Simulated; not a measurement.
**S_Zn (+1) in a 54-atom cell of ZnS (F-43m)**

How does the lattice of ZnS (F-43m) respond to S_Zn at charge +1, and which states lie at the filling edge? The model is a cell of 54 host atoms with 1 Zn taken out and 1 S put in.

Calculated with an electronic-structure code; plane-wave PAW DFT, r2SCAN and PBEsol; relaxation and single points of a defect supercell at fixed charge in a uniform background.

## (1) Set-up

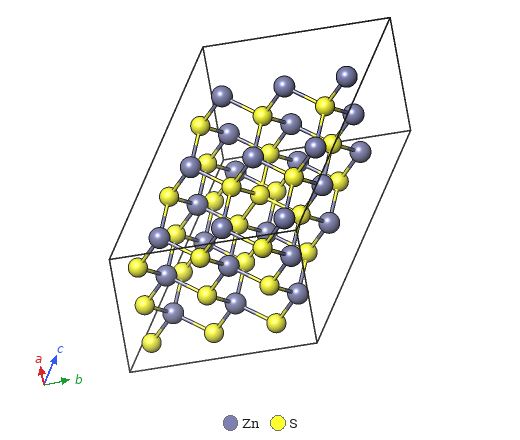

Start, viewed from a free direction; zinc blue, sulfur yellow.

The cell holds 54 atoms: 26 Zn and 28 S. Cell: a = 11.435 Å, b = 11.435 Å, c = 11.435 Å, α = 60.0°, β = 60.0°, γ = 60.0°. It derives from ZnS (space group F-43m). Nearest the centre at fractional (0.667, 0.333, 0.667): S47 at 0.00 Å, S22 at 2.33 Å, S40 at 2.33 Å, S24 at 2.33 Å, S28 at 2.33 Å, Zn43 at 3.81 Å, Zn35 at 3.81 Å, Zn11 at 3.81 Å. The cell carries charge +1.

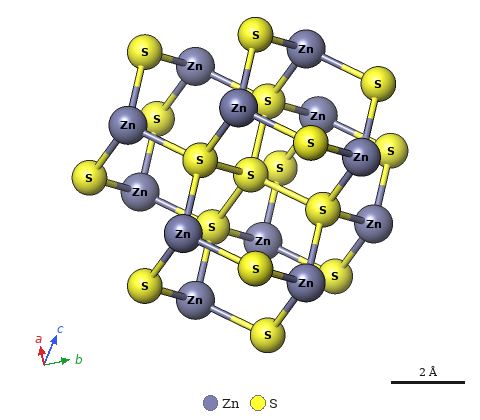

The atoms within 5 Å of the centre.

Screening for the image-charge correction: ε∞ = 6.09, ε0 = 9.21, computed on the host (DFPT, PBEsol, on the r2SCAN cell), and a cell off the functional's own equilibrium shifts the ionic part.

The cell's shortest repeat is 11.4 Å.

The total moment is held at 1 μB.

## (2) Relaxation, r2SCAN

Random displacements of about 0.05 Å break the site symmetry at the start, so that the relaxation can reach a distorted minimum if there is one. Forces are taken at one point at (¼, ¼, ¼). The cell holds 1 electron fewer than the neutral one, with a uniform background that keeps it neutral on the whole. The electron count is odd, so at least one spin is unpaired; this run locks the moment at 1 μB.

Contents of qp1_M1.relax/input.yaml:

```yaml
crystal:
  lattice:
    - [0.0, 8.08548368, 8.08548368]
    - [8.08548368, 0.0, 8.08548368]
    - [8.08548368, 8.08548368, 0.0]
  atoms:
    - { symbol: Zn, position: [0.0, 0.0, 0.0] }
    - { symbol: S, position: [0.25, 0.25, 0.25] }
    - { symbol: Zn, position: [0.0, 0.0, 0.33333333] }
    - { symbol: S, position: [0.25, 0.25, 0.58333333] }
    - { symbol: Zn, position: [0.0, 0.0, 0.66666667] }
    - { symbol: S, position: [0.25, 0.25, 0.91666667] }
    - { symbol: Zn, position: [0.0, 0.33333333, 0.0] }
    - { symbol: S, position: [0.25, 0.58333333, 0.25] }
    - { symbol: Zn, position: [0.0, 0.33333333, 0.33333333] }
    - { symbol: S, position: [0.25, 0.58333333, 0.58333333] }
    - { symbol: Zn, position: [0.0, 0.33333333, 0.66666667] }
    - { symbol: S, position: [0.25, 0.58333333, 0.91666667] }
    - { symbol: Zn, position: [0.0, 0.66666667, 0.0] }
    - { symbol: S, position: [0.25, 0.91666667, 0.25] }
    - { symbol: Zn, position: [0.0, 0.66666667, 0.33333333] }
    - { symbol: S, position: [0.25, 0.91666667, 0.58333333] }
    - { symbol: Zn, position: [0.0, 0.66666667, 0.66666667] }
    - { symbol: S, position: [0.25, 0.91666667, 0.91666667] }
    - { symbol: Zn, position: [0.33333333, 0.0, 0.0] }
    - { symbol: S, position: [0.58333333, 0.25, 0.25] }
    - { symbol: Zn, position: [0.33333333, 0.0, 0.33333333] }
    - { symbol: S, position: [0.58333333, 0.25, 0.58333333] }
    - { symbol: Zn, position: [0.33333333, 0.0, 0.66666667] }
    - { symbol: S, position: [0.58333333, 0.25, 0.91666667] }
    - { symbol: Zn, position: [0.33333333, 0.33333333, 0.0] }
    - { symbol: S, position: [0.58333333, 0.58333333, 0.25] }
    - { symbol: Zn, position: [0.33333333, 0.33333333, 0.33333333] }
    - { symbol: S, position: [0.58333333, 0.58333333, 0.58333333] }
    - { symbol: Zn, position: [0.33333333, 0.33333333, 0.66666667] }
    - { symbol: S, position: [0.58333333, 0.58333333, 0.91666667] }
    - { symbol: Zn, position: [0.33333333, 0.66666667, 0.0] }
    - { symbol: S, position: [0.58333333, 0.91666667, 0.25] }
    - { symbol: Zn, position: [0.33333333, 0.66666667, 0.33333333] }
    - { symbol: S, position: [0.58333333, 0.91666667, 0.58333333] }
    - { symbol: Zn, position: [0.33333333, 0.66666667, 0.66666667] }
    - { symbol: S, position: [0.58333333, 0.91666667, 0.91666667] }
    - { symbol: Zn, position: [0.66666667, 0.0, 0.0] }
    - { symbol: S, position: [0.91666667, 0.25, 0.25] }
    - { symbol: Zn, position: [0.66666667, 0.0, 0.33333333] }
    - { symbol: S, position: [0.91666667, 0.25, 0.58333333] }
    - { symbol: Zn, position: [0.66666667, 0.0, 0.66666667] }
    - { symbol: S, position: [0.91666667, 0.25, 0.91666667] }
    - { symbol: Zn, position: [0.66666667, 0.33333333, 0.0] }
    - { symbol: S, position: [0.91666667, 0.58333333, 0.25] }
    - { symbol: Zn, position: [0.66666667, 0.33333333, 0.33333333] }
    - { symbol: S, position: [0.91666667, 0.58333333, 0.58333333] }
    - { symbol: S, position: [0.66666667, 0.33333333, 0.66666667] }
    - { symbol: S, position: [0.91666667, 0.58333333, 0.91666667] }
    - { symbol: Zn, position: [0.66666667, 0.66666667, 0.0] }
    - { symbol: S, position: [0.91666667, 0.91666667, 0.25] }
    - { symbol: Zn, position: [0.66666667, 0.66666667, 0.33333333] }
    - { symbol: S, position: [0.91666667, 0.91666667, 0.58333333] }
    - { symbol: Zn, position: [0.66666667, 0.66666667, 0.66666667] }
    - { symbol: S, position: [0.91666667, 0.91666667, 0.91666667] }
  host:
    repeats: [3, 3, 3]
    atoms:
      - { symbol: Zn, position: [0.0, 0.0, 0.0] }
      - { symbol: S, position: [0.75, 0.75, 0.75] }
total_charge: 1
basis:
  ecutwfc: 500
  xc_grid: 2
hamiltonian:
  xc: r2scan
  pseudopotentials: { kind: paw, paw: { folder: soft_1 } }
kpoints:
  mp_grid: { grid: [1, 1, 1], shift: [0.25, 0.25, 0.25] }
magnetization:
  spin_polarized: true
  initial_magnetization: 1
  spin_locking: { lock_magnetization: hard }
scf:
  occupations: { method: fixed }
  max_iter: 100
output:
  forces: true
  charged_corrections:
    epsilon: 6.09
    static_epsilon: 9.21
    defect_position: [0.666667, 0.333333, 0.666667]
relax:
  f_tol: 0.02
  max_steps: 80
  random_displacement: { amplitude: 0.05, seed: 6401 }
checkpoint:
  write: "../qp1_M1.relax.run"
  compress: false
  write_wavefunctions: true
  write_every: 100000
```

Launch:

```bash
$ dft run input.yaml --threads 4 --pin off --max-ram 15073MiB --backend cpu --events-out ev --progress --plain --runs-dir out
```

Numbers of over 12 decimals in the logs are rounded to 6 here.

The log of the run:

```text
[... repeated set-up lines and file paths are left out, and long positions are rounded to six places ...]
Warning: This run holds its total moment fixed (magnetization.spin_locking.lock_magnetization: hard) and mixes its density by anderson or broyden (scf.mixing.algorithm, typed or taken by auto). [...]
Engine: dft, aarch64-unknown-linux-gnu
Pseudopotentials: kind: paw
Pseudopotential: Zn, paw, valence charge 12, recommended cutoff 500 eV (meta_gga), soft_1/Zn.paw
Pseudopotential: S, paw, valence charge 6, recommended cutoff 500 eV (meta_gga), soft_1/S.paw
Functional definition: r2SCAN
  parameter k0 = 0.174
  parameter k1 = 0.065
  parameter a1 = 4.9479
  exchange = r2scan_x(k0 = k0, k1 = k1, a1 = a1)
  correlation = r2scan_c
Crystal: 54 atoms, lattice volume = 1057.178 Å³
Basis set: ecut = 500 eV, 26813 PW (Γ), exchange–correlation on 180×180×180 points (8 copies of the dense FFT grid, shifted against one another)
Bands: 294, of which v1, the nominal top of the filled ones, is band 240 counted from 1 (239 counted from 0)
Symmetry: 1 space group operations
k-points: 1
Non-local potential: Zn, projectors of the file, l = 0: 2, l = 1: 2, l = 2: 3, l = 3: 1
Non-local potential: S, projectors of the file, l = 0: 2, l = 1: 2, l = 2: 1
PAW form: soft (Blöchl's): semilocal exchange-correlation on the pseudo side does not see the compensation charge
PAW frozen core: Zn, regenerated for the run's functional (the file was generated under x = pbe(κ = 0.804, μ = 0.219515), c = pbe(β = 0.066725))
PAW frozen core: S, regenerated for the run's functional (the file was generated under x = pbe(κ = 0.804, μ = 0.219515), c = pbe(β = 0.066725))
PAW one-centre angular grid: Zn, 590 points (default); XC on 160 Gauss nodes
PAW one-centre angular grid: S, 302 points (default); XC on 160 Gauss nodes
Initial density: superposition of atomic densities (chi_scale 0.1, normalization cell, long waves kept (reshape's long-wave potential 0.30 eV rms))
Starting moments: Σ|m| = 1 μB on 54 of 54 sites
Initial wavefunctions: pseudopotential atomic-orbital guess
Functional: x = r2scan, c = r2scan; τ floored in thin density (d = 2e-4 eV/Å³)
SCF iter   1: F=—  HF=-111889.617881 eV  |F-HF|=—  |Δ(HF+E_count)|=         —  Δρ=3.42e-2 (↑3.20e-2 ↓3.42e-2)  dr2=5.40e1  dr2_τ=1.70e-1  dr2_m=1.61e-2  M=1.000 μB ∫|m|=1.001 μB  β_m=1.20  ethr=3.10e-3  ⟨swp⟩=5.0  Hψ=2146  notcnv=0  defer=100
preconditioner: auto → Resta (q_TF=auto, 2.391 Å⁻¹)  ε∞=5.3  [insulator: Δε(μ)=0.366 eV  Ē_g=12.098 eV  n_scr=258 (ndim 8)  ℏωp=25.0 eV  f_vac=0.000  ε∞_Penn≈5.3]
spin=Collinear: Resta preconditioning applied to the charge; magnetization (m = ρ↑ − ρ↓) channel mixes plain (no charge-response kernel on spin).
SCF iter   2: F=—  HF=-111882.540601 eV  |F-HF|=—  |Δ(HF+E_count)|=    7.08e0  Δρ=1.78e-2 (↑1.78e-2 ↓1.78e-2)  dr2=1.32e1  dr2_τ=3.72e-2  dr2_m=1.01e-1  M=1.000 μB ∫|m|=1.111 μB  β_m=1.20  ethr=3.10e-3  ⟨swp⟩=3.0  Hψ=1076  notcnv=0  defer=103  κ⁻¹=1.0e0(r=1)
SCF iter   3: F=—  HF=-111881.188328 eV  |F-HF|=—  |Δ(HF+E_count)|=    1.35e0  Δρ=7.83e-3 (↑7.83e-3 ↓7.83e-3)  dr2=2.83e0  dr2_τ=6.62e-3  dr2_m=3.58e-2  M=1.000 μB ∫|m|=1.427 μB  β_m=1.20  ethr=2.75e-3  ⟨swp⟩=3.0  Hψ=1129  notcnv=0  defer=105  κ⁻¹=5.1e-2(r=2)
SCF iter   4: F=—  HF=-111881.002306 eV  |F-HF|=—  |Δ(HF+E_count)|=   1.86e-1  Δρ=4.14e-3 (↑3.81e-3 ↓4.14e-3)  dr2=6.90e-1  dr2_τ=2.54e-3  dr2_m=6.63e-3  M=1.000 μB ∫|m|=1.307 μB  β_m=1.20  ethr=5.90e-4  ⟨swp⟩=3.0  Hψ=892  notcnv=0  defer=105  κ⁻¹=1.3e-2(r=3)
SCF iter   5: F=—  HF=-111881.094460 eV  |F-HF|=—  |Δ(HF+E_count)|=   9.22e-2  Δρ=2.19e-3 (↑2.19e-3 ↓2.01e-3)  dr2=1.95e-1  dr2_τ=8.22e-4  dr2_m=3.20e-3  M=1.000 μB ∫|m|=1.261 μB  β_m=1.20  ethr=1.44e-4  ⟨swp⟩=3.0  Hψ=975  notcnv=0  defer=105  κ⁻¹=3.0e-3(r=4)
SCF iter   6: F=—  HF=-111881.113033 eV  |F-HF|=—  |Δ(HF+E_count)|=   1.86e-2  Δρ=1.18e-3 (↑1.18e-3 ↓1.14e-3)  dr2=3.90e-2  dr2_τ=2.50e-4  dr2_m=1.64e-3  M=1.000 μB ∫|m|=1.257 μB  β_m=1.20  ethr=4.07e-5  ⟨swp⟩=3.0  Hψ=1131  notcnv=0  defer=105  κ⁻¹=1.2e-3(r=5)
SCF iter   7: F=—  HF=-111881.112991 eV  |F-HF|=—  |Δ(HF+E_count)|=   4.27e-5  Δρ=8.64e-4 (↑8.05e-4 ↓8.64e-4)  dr2=2.18e-2  dr2_τ=8.50e-5  dr2_m=1.59e-4  M=1.000 μB ∫|m|=1.263 μB  β_m=1.20  ethr=8.14e-6  ⟨swp⟩=3.0  Hψ=975  notcnv=0  defer=105  κ⁻¹=1.5e-4(r=6)
SCF iter   8: F=—  HF=-111881.110580 eV  |F-HF|=—  |Δ(HF+E_count)|=   2.41e-3  Δρ=3.27e-4 (↑3.27e-4 ↓2.99e-4)  dr2=3.01e-3  dr2_τ=2.26e-5  dr2_m=1.92e-4  M=1.000 μB ∫|m|=1.259 μB  β_m=1.20  ethr=4.56e-6  ⟨swp⟩=3.0  Hψ=975  notcnv=0  defer=105  κ⁻¹=5.1e-5(r=7)
SCF iter   9: F=—  HF=-111881.112498 eV  |F-HF|=—  |Δ(HF+E_count)|=   1.92e-3  Δρ=3.12e-4 (↑3.12e-4 ↓1.66e-4)  dr2=2.42e-3  dr2_τ=1.34e-5  dr2_m=1.23e-4  M=1.000 μB ∫|m|=1.257 μB  β_m=1.20  ethr=6.29e-7  ⟨swp⟩=3.0  Hψ=1025  notcnv=0  defer=105  κ⁻¹=1.0e-5(r=8)
SCF iter  10: F=—  HF=-111881.112855 eV  |F-HF|=—  |Δ(HF+E_count)|=   3.56e-4  Δρ=2.79e-4 (↑2.79e-4 ↓1.59e-4)  dr2=2.10e-3  dr2_τ=9.16e-6  dr2_m=7.08e-5  M=1.000 μB ∫|m|=1.258 μB  β_m=1.20  ethr=5.04e-7  ⟨swp⟩=2.0  Hψ=968  notcnv=0  defer=105  κ⁻¹=3.5e-6(r=8)
SCF iter  11: F=—  HF=-111881.113051 eV  |F-HF|=—  |Δ(HF+E_count)|=   1.97e-4  Δρ=1.09e-4 (↑7.74e-5 ↓1.09e-4)  dr2=2.51e-4  dr2_τ=2.98e-6  dr2_m=2.95e-5  M=1.000 μB ∫|m|=1.258 μB  β_m=1.20  ethr=4.39e-7  ⟨swp⟩=3.0  Hψ=1454  notcnv=0  defer=105  κ⁻¹=8.6e-6(r=8)
SCF iter  12: F=—  HF=-111881.113300 eV  |F-HF|=—  |Δ(HF+E_count)|=   2.49e-4  Δρ=9.45e-5 (↑9.45e-5 ↓5.74e-5)  dr2=1.67e-4  dr2_τ=1.60e-6  dr2_m=2.10e-5  M=1.000 μB ∫|m|=1.258 μB  β_m=1.20  ethr=5.24e-8  ⟨swp⟩=3.0  Hψ=1497  notcnv=0  defer=105  κ⁻¹=9.9e-6(r=8)
SCF iter  13: F=—  HF=-111881.113409 eV  |F-HF|=—  |Δ(HF+E_count)|=   1.09e-4  Δρ=5.59e-5 (↑5.59e-5 ↓4.53e-5)  dr2=7.84e-5  dr2_τ=4.73e-7  dr2_m=6.74e-6  M=1.000 μB ∫|m|=1.259 μB  β_m=1.20  ethr=3.49e-8  ⟨swp⟩=2.5  Hψ=1204  notcnv=0  defer=105  κ⁻¹=2.8e-5(r=8)
SCF iter  14: F=—  HF=-111881.113433 eV  |F-HF|=—  |Δ(HF+E_count)|=   2.46e-5  Δρ=2.23e-5 (↑2.23e-5 ↓2.07e-5)  dr2=1.75e-5  dr2_τ=5.05e-8  dr2_m=4.57e-7  M=1.000 μB ∫|m|=1.259 μB  β_m=1.20  ethr=1.64e-8  ⟨swp⟩=3.0  Hψ=1445  notcnv=0  defer=105  κ⁻¹=1.6e-4(r=8)
SCF iter  15: F=—  HF=-111881.113422 eV  |F-HF|=—  |Δ(HF+E_count)|=   1.14e-5  Δρ=1.07e-5 (↑1.06e-5 ↓1.07e-5)  dr2=3.76e-6  dr2_τ=2.54e-8  dr2_m=2.09e-7  M=1.000 μB ∫|m|=1.259 μB  β_m=1.20  ethr=2.09e-9  ⟨swp⟩=4.0  Hψ=2033  notcnv=0  κ⁻¹=1.2e-4(r=8)
[...]
SCF iter   6: F=—  HF=-111882.615365 eV  |F-HF|=—  |Δ(HF+E_count)|=   7.75e-7  Δρ=9.17e-6 (↑8.84e-6 ↓9.17e-6)  dr2=5.36e-6  dr2_τ=1.12e-8  dr2_m=9.41e-9  M=1.000 μB ∫|m|=1.152 μB  β_m=1.20  ethr=2.05e-9  ⟨swp⟩=2.0  Hψ=963  notcnv=0  defer=100  κ⁻¹=5.1e-4(r=5)
SCF iter   7: F=—  HF=-111882.615365 eV  |F-HF|=—  |Δ(HF+E_count)|=   3.33e-7  Δρ=4.52e-6 (↑3.28e-6 ↓4.52e-6)  dr2=8.08e-7  dr2_τ=1.16e-8  dr2_m=5.95e-8  M=1.000 μB ∫|m|=1.152 μB  β_m=1.20  ethr=1.12e-9  ⟨swp⟩=2.0  Hψ=967  notcnv=0  defer=100  κ⁻¹=1.2e-4(r=6)
SCF iter   8: F=—  HF=-111882.615365 eV  |F-HF|=—  |Δ(HF+E_count)|=   1.67e-7  Δρ=3.25e-6 (↑2.57e-6 ↓3.25e-6)  dr2=4.80e-7  dr2_τ=2.17e-9  dr2_m=9.02e-9  M=1.000 μB ∫|m|=1.152 μB  β_m=1.20  ethr=1.69e-10  ⟨swp⟩=2.0  Hψ=963  notcnv=0  defer=100  κ⁻¹=3.3e-5(r=7)
SCF iter   9: F=—  HF=-111882.615365 eV  |F-HF|=—  |Δ(HF+E_count)|=   1.74e-8  Δρ=1.39e-6 (↑1.24e-6 ↓1.39e-6)  dr2=7.39e-8  dr2_τ=5.81e-10  dr2_m=2.54e-9  M=1.000 μB ∫|m|=1.152 μB  β_m=1.20  ethr=2.09e-11  ⟨swp⟩=3.0  Hψ=2408  notcnv=0  κ⁻¹=9.7e-6(r=8)
SCF iter  10: F=—  HF=-111882.615365 eV  |F-HF|=—  |Δ(HF+E_count)|=   2.23e-8  Δρ=9.11e-7 (↑7.07e-7 ↓9.11e-7)  dr2=3.04e-8  dr2_τ=1.84e-10  dr2_m=9.40e-10  M=1.000 μB ∫|m|=1.152 μB  β_m=1.20  ethr=1.54e-11  ⟨swp⟩=4.0  Hψ=1556  notcnv=0  κ⁻¹=2.7e-5(r=8)
SCF iter  11: F=-111882.615365 eV  HF=-111882.615365 eV  |F-HF|=4.80e-10  |Δ(HF+E_count)|=   8.75e-9  Δρ=4.26e-7 (↑4.26e-7 ↓4.25e-7)  dr2=9.75e-9  dr2_τ=2.58e-11  dr2_m=3.83e-11  M=1.000 μB ∫|m|=1.152 μB  ethr=6.35e-12  ⟨swp⟩=3.5  Hψ=1632  notcnv=0
SCF 10 converged in 11 iterations: F = -111882.615365 eV  dr2 = 9.75e-9
relax step  10: F+E_penalty+E_count = -111882.61536519 eV  Δ(F+E_penalty+E_count) = -4.928e-4 eV  max|allowed force component| = 1.250e-2 eV/Å  Δτ_max = 0.0115 Å  (11 SCF iters, accepted)
NSCF: frozen V_eff on 1 k-points
the band table was solved once a step of the walk had ended and its energy, with any forces and stress, was formed, with the checks that follow a solve (2634 applications of the Hamiltonian). They found nothing against the state; [...]
iter 1 solved again at ethr=2.04e-12 eV; its pass at ethr=3.10e-3 eV (dr2=9.78e-9 eV) is discarded
SCF iter   1: F=—  HF=-111882.615365 eV  |F-HF|=—  |Δ(HF+E_count)|=         —  Δρ=4.26e-7 (↑4.26e-7 ↓4.24e-7)  dr2=9.74e-9  dr2_τ=2.57e-11  dr2_m=3.82e-11  M=1.000 μB ∫|m|=1.152 μB  β_m=1.20  ethr=2.04e-12  ⟨swp⟩=2.0  Hψ=2105  notcnv=0
SCF iter   2: F=-111882.615365 eV  HF=-111882.615365 eV  |F-HF|=6.40e-10  |Δ(HF+E_count)|=  7.86e-10  Δρ=3.28e-7 (↑3.28e-7 ↓3.28e-7)  dr2=6.16e-9  dr2_τ=1.38e-11  dr2_m=2.92e-12  M=1.000 μB ∫|m|=1.152 μB  ethr=2.03e-12  ⟨swp⟩=2.0  Hψ=1071  notcnv=0
SCF 11 converged in 2 iterations: F = -111882.615365 eV  dr2 = 6.16e-9
NSCF: frozen V_eff on 1 k-points
the band table was solved once a step of the walk had ended and its energy, with any forces and stress, was formed, with the checks that follow a solve (1788 applications of the Hamiltonian). They found nothing against the state; [...]
SCF converged after 2 iterations
Stability not checked: this state was not tested for a lower state beside it, because the mixer in use, unlike msr1, does not test its closes by its own steps (another_mixer; see scf.mixing.algorithm and scf.lower_state_search)
Magnetization: 1.0000 μB (240.0000 up, 239.0000 down)
Absolute magnetization: 1.1543 μB (∫|ρ↑−ρ↓|, with the PAW one-centre terms)
Spin contamination: 0.0061 ħ² per cell (⟨S²⟩ above its minimum at these occupations)
Per-site moments (μB) at R_I (Å): [(8.466796736425433e-5, 0.959496), (0.00047446, 0.962122), (4.3768551929271924e-5, 0.957084), [... 51 left out ...]
Free energy (F): -111882.615365 eV
Harris-Foulkes:  -111882.615365 eV  (|F-HF|=6.40e-10)
Internal energy: -111882.615365 eV  (E = F + TS)
E sigma→0 (E₀):  -111882.615365 eV
Fermi energy:    5.537286 (↑ 5.526887, ↓ 5.537286) eV
--- Per-component energies (eV) ---
  E_band       = -50.000770
  E_kinetic    = 6752.004708
  E_local      = -59764.787132  (includes V_loc(G=0)·N_el)
  E_nonlocal   = 22446.359085
  E_hartree    = 22886.347478
  E_xc         = -4160.491644
  E_vxc        = -3816.830168  (∫ρ·V_xc dr)
  E_paw        = -67099.879504  (= ΣΔE_a)
  E_vpaw       = -11624.836622  (= ΣTr[D̂ρ^β])
  E_aug_tail   = 0.001838  (compensation charges beyond the density's cutoff)
  E_vtau       = 185.393338  (kinetic-family band-sum trace: ∫τ·v_τ [+ j·A + Jᵃ·Aᵃ] dr)
  E_ewald      = -32934.348688
  E_core_change = -7.821507  (= ΣΔE_core)
  E_smearing   = -0.000000  (= −TS)
  E_closure    = 0.000000  (closes the sum)
  E_deformation_potential = 11.912295  (in the stress; not in F)
  Σ components = -111882.615365   (vs F -111882.615365, Δ=0.00e0)
--- Forces (eV/Å), atoms counted from 1 ---
  atom   1  Zn     0.00164992     0.00380178     0.00267783
  atom   2  S     -0.00229793    -0.00330869    -0.00436640
  [... 8 atoms left out ...]
  atom  11  Zn     0.00106292     0.00907723     0.00474369
  [... 10 atoms left out ...]
  atom  22  S      0.00682127    -0.00955470     0.00110903
  [... 1 atom left out ...]
  atom  24  S      0.01046611    -0.00064749     0.00142046
  atom  25  Zn     0.00094149     0.00544860     0.00055697
  [... 2 atoms left out ...]
  atom  28  S      0.00330114     0.00248397    -0.00850104
  [... 6 atoms left out ...]
  atom  35  Zn     0.00135624     0.00519009    -0.00497893
  [... 4 atoms left out ...]
  atom  40  S      0.00268284    -0.00146174     0.01251100
  [... 2 atoms left out ...]
  atom  43  Zn     0.00123842     0.00777397     0.00158926
  [... 3 atoms left out ...]
  atom  47  S     -0.00256813    -0.00887445    -0.00274192
  [... 5 atoms left out ...]
  atom  53  Zn    -0.00155142     0.00764181     0.00569310
  [... 1 atom left out ...]
  max |Σ_I F_I| component: 3.24e-4 eV/Å
--- Charged-cell corrections in eV (Makov–Payne, q = +1.000 e, ε = 9.210) ---
  F (periodic)     = -111882.615365  (uncorrected; the corrections below are reported, never added to it)
  E_corr1          = +0.221642  (monopole, q²α_M/2εL)
  F Makov-Payne    = -111882.393723  (F + E_corr1; no measured alignment; for a localised charge, not one spread in a band: unchecked)
  no potential alignment in this run, which stands beside a crystal: run the host's input off dft write-host-input, and read the two finished runs by dft place-levels (neither reads a slab, a wire or a sheet, whose cell leaves a vacuum)
--- Band table (eV) ---
  k-point 0 ↑: bands = ["-10.2550", "-8.0986", "-7.9897", "-7.6499", [... 286 left out ...] "12.7417", "12.7925", "12.9279", "12.9347"]
  k-point 0 ↓: bands = ["-10.0250", "-8.0677", "-7.9730", "-7.6286", [... 286 left out ...] "12.7463", "12.8002", "12.9339", "12.9429"]
--- Relaxed structure (10 steps of the walk, 10 accepted, 0 SCFs on fresh bases) ---
  F+E_penalty+E_count = -111882.61536519 eV   max|allowed force component| = 1.250e-2 eV/Å
  atoms:
    - { symbol: Zn, position: [0.002192, -0.004557, 0.001347] }
    - { symbol: S, position: [0.250226, 0.250642, 0.249375] }
    [... 8 atoms left out ...]
    - { symbol: Zn, position: [0.004927, 0.334439, 0.670996] }
    [... 10 atoms left out ...]
    - { symbol: S, position: [0.582509, 0.250169, 0.581586] }
    [... 1 atom left out ...]
    - { symbol: S, position: [0.593908, 0.238409, 0.921955] }
    - { symbol: Zn, position: [0.327384, 0.334645, -0.000673] }
    [... 2 atoms left out ...]
    - { symbol: S, position: [0.570421, 0.612042, 0.569397] }
    [... 6 atoms left out ...]
    - { symbol: Zn, position: [0.325100, 0.672956, 0.663191] }
    [... 4 atoms left out ...]
    - { symbol: S, position: [0.922724, 0.238417, 0.593068] }
    [... 2 atoms left out ...]
    - { symbol: Zn, position: [0.671866, 0.334439, 0.004134] }
    [... 3 atoms left out ...]
    - { symbol: S, position: [0.691336, 0.342130, 0.690521] }
    [... 5 atoms left out ...]
    - { symbol: Zn, position: [0.663114, 0.673215, 0.662349] }
    [... 1 atom left out ...]
```

Wall time 11 min (4 threads of Arm Neoverse V2, shared host); peak memory 4.8 GiB.

(Continued in part 2 of 2.)

[Logs are printed without paths, hosts, clocks, repeated set-up lines and the standing remarks that a program may print on its own settings, such as how far it seeks lower states.]

[Hosts, paths, dates, database ids (printed as entryN), source tags and the programs' standing remarks are cut or masked in the printed files.]

[A defect's name tells the site on which it was built; relaxed atoms can leave that site.]

[For some hosts the program warned that the k-mesh of the response run may be too coarse for force constants and the static dielectric constant; such warnings are not shown here.]
